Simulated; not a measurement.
# Band structure of Nb

Nb in the cubic space group Im3̄m; a = 3.328 Å. The bands below were computed with r²SCAN (a plane-wave cutoff of 500 eV and 10 × 10 × 10 k-points). Dots are the computed points. Zero is the Fermi level.

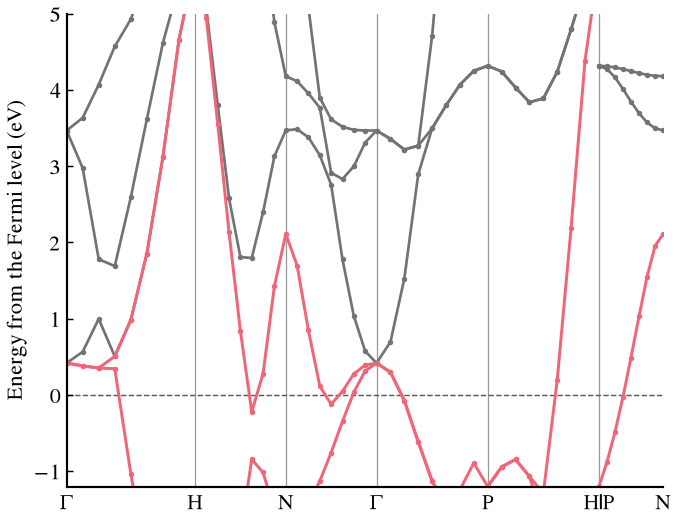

There is no gap: two bands pass through the Fermi level on the path. The lowest of them runs from −3.78 eV at H to 0.42 eV at Γ. Another, higher up, runs from −1.47 eV between P and Γ (about 38 % of the way from P) to 5.67 eV at H.

Cost of the run (SCF and bands, r2SCAN, Nb, 1 atom, k-mesh 10×10×10, cutoff 500 eV): 2.1 s of wall time on 4 threads of Intel Xeon at 2.50GHz (Skylake/Cascade Lake), shared host.
